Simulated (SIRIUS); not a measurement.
System: V.

Input

```
{
  "control": {
    "processing_unit": "cpu",
    "std_evp_solver_name": "lapack",
    "gen_evp_solver_name": "lapack",
    "verbosity": 2,
    "print_forces": true,
    "ortho_rf": true,
    "use_second_variation": true,
    "rmt_max": 3.0,
    "num_bands_to_print": 17,
    "save_wf": true
  },
  "parameters": {
    "electronic_structure_method": "full_potential_lapwlo",
    "xc_functionals": ["XC_GGA_X_PBE", "XC_GGA_C_PBE"],
    "core_relativity": "dirac",
    "valence_relativity": "zora",
    "num_fv_states": 17,
    "smearing": "fermi_dirac",
    "smearing_width": 0.0018374661,
    "pw_cutoff": 20,
    "gk_cutoff": 3.67,
    "lmax_apw": 10,
    "lmax_rho": 8,
    "lmax_pot": 8,
    "num_mag_dims": 1,
    "auto_rmt": 0,
    "ngridk": [12, 12, 12],
    "shiftk": [0, 0, 0],
    "num_dft_iter": 80,
    "energy_tol": 1e-07,
    "density_tol": 1e-05,
    "use_symmetry": true
  },
  "settings": {"tol_ne": 1e-10},
  "iterative_solver": {"type": "exact"},
  "mixer": {"type": "anderson", "beta": 0.4, "max_history": 8},
  "unit_cell": {
    "lattice_vectors": [
      [-2.9981802733, 2.9981802733, 2.9981802733],
      [2.9981802733, -2.9981802733, 2.9981802733],
      [2.9981802733, 2.9981802733, -2.9981802733]
    ],
    "atom_types": ["V"],
    "atom_files": {"V": "V.json"},
    "atoms": {"V": [[0.0, 0.0, 0.0, 0.0, 0.0, 2.0]]}
  }
}
```

Run with:

```sh
OMP_NUM_THREADS=1 sirius.scf --input=sirius_start.json --output=start.json
OMP_NUM_THREADS=1 sirius.scf --input=sirius.json --output=output.json --task=1
```

Below, planes, directions and counts refer to the conventional cell (a = 3.17 Å, b = 3.17 Å, c = 3.17 Å, α = 90.00°, β = 90.00°, γ = 90.00°).

Space group Im-3m; spin-polarised.

These are results of SIRIUS Kohn-Sham DFT of a periodic cell, PBE, all-electron FP-LAPW in SIRIUS 7.12.0, not measurements.

> What can the converged electron density tell about the bonding?

V–V (2.75 Å): ρ at the midpoint is about 0.24 e/Å³.

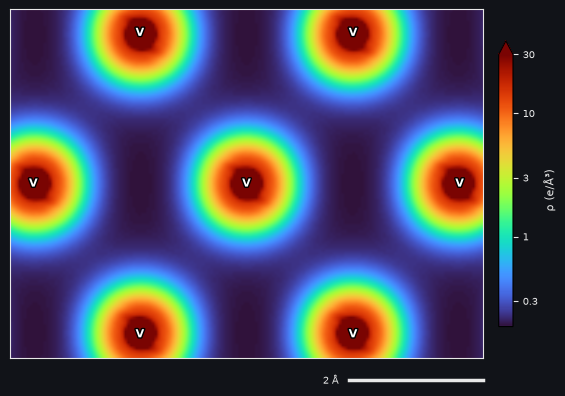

Computed electron density on the (101̄) plane of the conventional cell. 

The calculation treats all electrons.

Run time: the PBE single point behind this needed 54 s (wall time) on one thread of Arm Neoverse V2. The host was shared, so the time is rough.
